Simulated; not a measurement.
# Vibrational spectrum of crystalline TlBr

TlBr (space group Fm3̄m, No. 225), a = 6.422 Å. The phonons were computed with LDA by density-functional perturbation theory on 4 × 4 × 4 wavevectors, at the computed lattice constants. The density of states is smoothed a little.

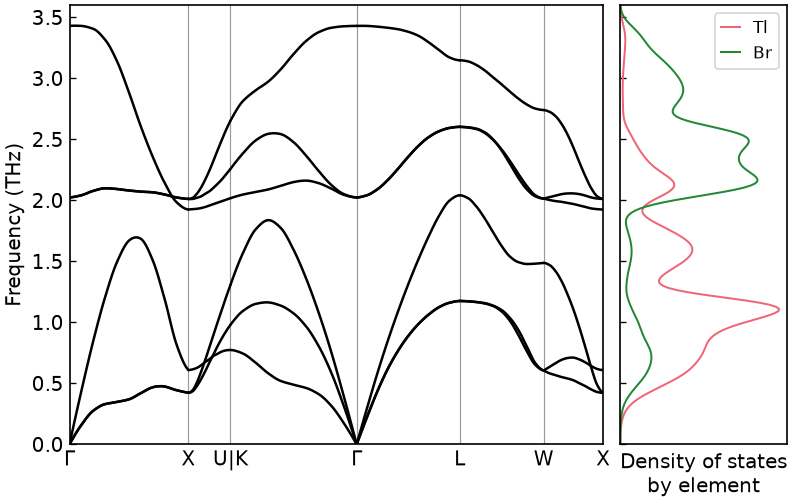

Six branches are drawn, three for each of the two atoms of the primitive cell. In the lowest 30 % of the frequency range Tl has 77 % of the density of states, in the highest quarter Br has 93 %. Along Γ–X, for example, the two lowest branches coincide: they are the transverse acoustic pair, which reaches 0.42 THz at X. The zero-point energy comes to 11.1 meV per atom. The LO–TO splitting is included. It puts the highest mode at Γ, approached from X, at 3.43 THz; without it all modes there would lie at 2.02 THz or below.

| point | frequencies (THz) |
| --- | --- |
| Γ | 0.00 (3×), 2.02 (2×), 3.43 |
| X | 0.42 (2×), 0.61, 1.92, 2.01 (2×) |
| U, K | 0.77, 0.98, 1.31, 2.02, 2.26, 2.65 |
| L | 1.18 (2×), 2.04, 2.60 (2×), 3.15 |
| W | 0.61 (2×), 1.49, 2.01 (2×), 2.74 |

TlBr normally takes another structure (Pm3̄m).

Run time: 3.3 min on 2 threads of Arm Neoverse V1, shared host (DFPT phonons, LDA, TlBr, 2 atoms, k-mesh 8×8×8, cutoff 420 eV, q-mesh 4×4×4).
